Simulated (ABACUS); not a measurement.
## Electronic structure of CdS in real space

```
Cd S
1.0
     5.83300    0.00000    0.00000
     0.00000    0.00000   -5.83300
     0.00000    5.83300    0.00000
Cd S
4 4
Direct
  0.50000 0.50000 0.00000
  0.00000 0.50000 0.50000
  0.00000 0.00000 0.00000
  0.50000 0.00000 0.50000
  0.75000 0.75000 0.25000
  0.25000 0.75000 0.75000
  0.25000 0.25000 0.25000
  0.75000 0.25000 0.75000
```

Space group F-43m.

Computed with Kohn-Sham DFT of a periodic cell, r2SCAN, PseudoDojo NC SR 0.5 PBE standard (ABACUS).

Core electrons are replaced by pseudopotentials, and the valence fields are smoothed inside the atomic spheres.

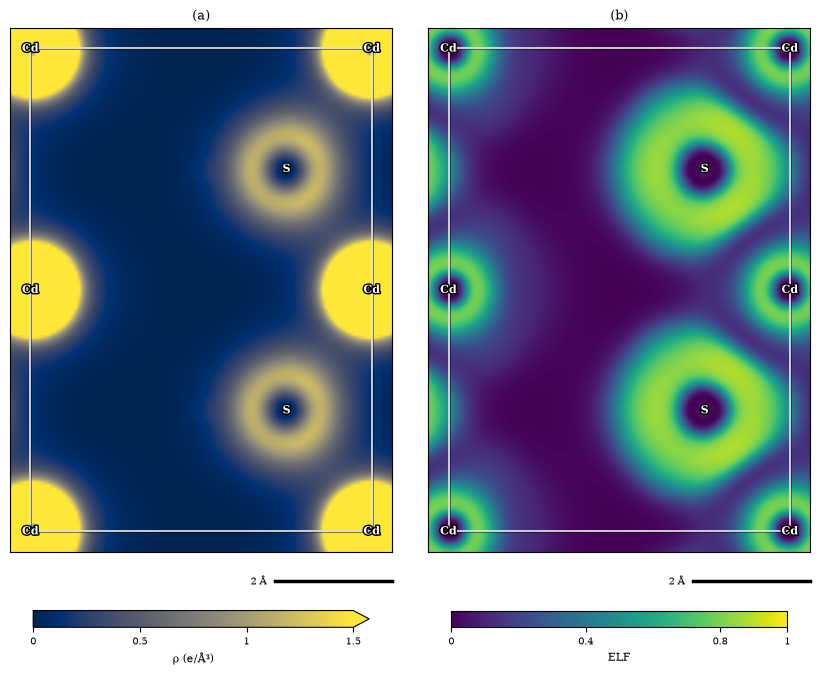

Figure 1. (a) valence electron density; (b) ELF on the (101) plane of the conventional cell.

### Describe what can be read from this map.

- The plane passes through Cd and S nuclei.
- Cd–S (2.53 Å): the density is about 0.4 e/Å³ at the midpoint; the ELF peaks at about 0.90 in the valence shell of S, 0.8 Å from its nucleus, and is about 0.30 at the midpoint.
- Between the atoms the lowest density in this plane is 0.009 e/Å³.
- The features right at Cd lie inside the core regions, where the map follows smoothed inner orbitals and isn't to be read closely.

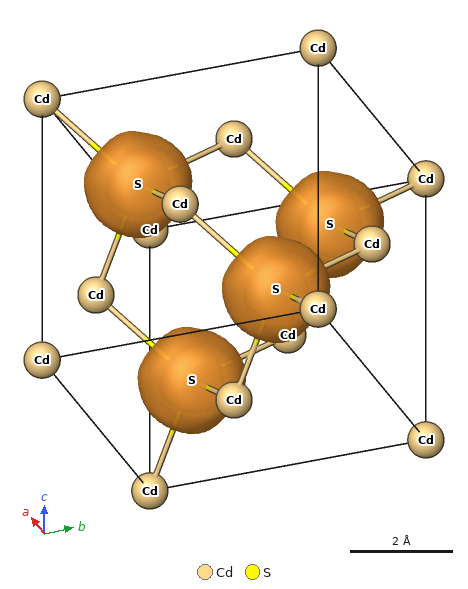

Figure 2. Isosurface of the ELF at 0.8 (orange), seen at an oblique angle. Core shells and regions of very low density are left out. Sticks mark near contacts.

### Describe the localisation domains.

The surface consists of four regions wrapped around S (the valence shell of each), counted in one cell of 8 atoms. Any copies at cell faces, edges or corners count once.

### Does the calculation make it a metal, or give it a gap?

It is gapped, with a Kohn–Sham gap of 1.7 eV on the k-point mesh (the band edges may lie off the mesh, which would make the gap smaller).

Time and hardware: the r2SCAN band structure behind this (2 atoms in its input) took 13 s of wall time on 4 MPI ranks of Intel Xeon 6975P-C (Granite Rapids). The command was `OMP_NUM_THREADS=1 mpirun -np 4 abacus > log`. The host was shared with other jobs.
